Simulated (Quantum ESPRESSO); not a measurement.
# CdSe: crystal structure

Cadmoselite (CdSe) (space group P6₃mc, No. 186), a = 4.252 Å and c = 6.951 Å. The picture shows the structure after relaxing cell and atoms with LDA in Quantum ESPRESSO.

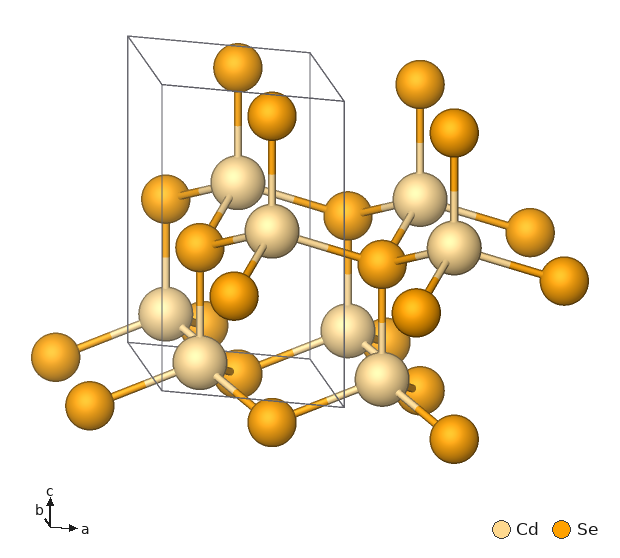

The frame is the conventional cell. Atoms beyond the cell are drawn where they complete the neighbours of those inside.

Each Cd has four Se neighbours, 2.60–2.61 Å away, at the corners of a regular tetrahedron. The CdSe₄ tetrahedra share corners with one another. Each Se is bound to four Cd. Taken together, the bonds run through the whole crystal in three dimensions.

With 2 formula units in a cell of 108.8 Å³ the density is 5.84 g/cm³.

Run time: 1.8 min on 8 MPI ranks of Arm Neoverse V1, shared host (Quantum ESPRESSO's pw.x, cell relaxation, LDA, CdSe, 4 atoms, k-mesh 9×9×4, cutoff 612.3 eV).

[This study's Quantum ESPRESSO runs used version 7.5.]
